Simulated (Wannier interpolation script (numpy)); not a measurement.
# How Tc turns charge current into spin current

Tc, cubic, space group Fm3̄m (No. 225); a = 3.900 Å. Bands with spin–orbit coupling from PBE in the unnamed code were turned into Wannier functions on 6 × 6 × 6 k-points and interpolated to 138 × 138 × 138 for the sum, with Fermi occupations at 100 K. Here σ^z_xy means spin along z carried along x by a field along y, in units of (ħ/e) S/cm; papers that use ħ/2e print twice the number. In this cubic crystal one number holds for every such set of perpendicular axes, up to the sign.

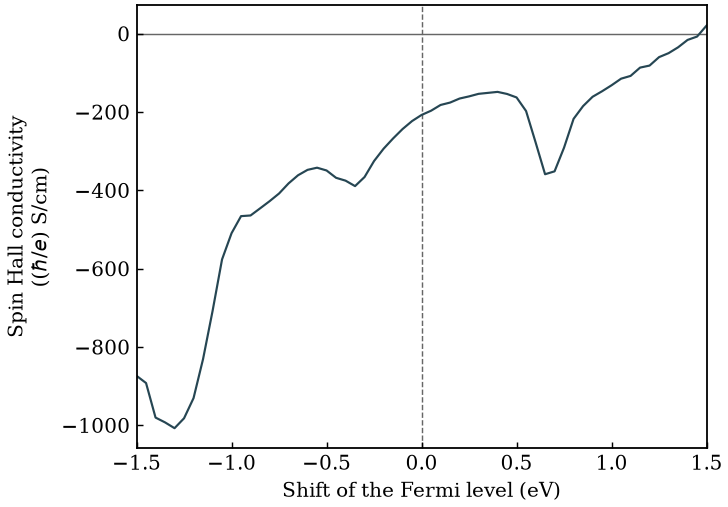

At the Fermi level the spin Hall conductivity is −207 (ħ/e) S/cm. Within 0.1 eV to either side it lies between −243 and −182 (ħ/e) S/cm. The sign changes at about +1.45 eV. The curve lies farthest from zero at −1.30 eV, with −1010 (ħ/e) S/cm. Quantum ESPRESSO, with its own potentials, gives −215 (ħ/e) S/cm for the same cell. Small kinks in the curve can come from the finite mesh. Across the transition series the intrinsic value tends to be negative up to about half filling of the d shell and positive beyond. Tc, with 7 valence electrons, lies close to the change of sign. Shifting the Fermi level leaves the bands as they are, which real doping does only roughly. This is the intrinsic part alone; skew scattering and side jump are left out. This is not the usual form of Tc, which has the space group P6₃/mmc.

Unless a measurement is named, the values are calculated.

Cost of the run (Wannier interpolation script, sums over meshes up to 138×138×138, PBE, spin-orbit, Tc, 1 atom, k-mesh 6×6×6, cutoff 500 eV): 52 s of wall time on 2 threads of Arm Neoverse V2, shared host. The earlier runs whose files it reads are not counted.
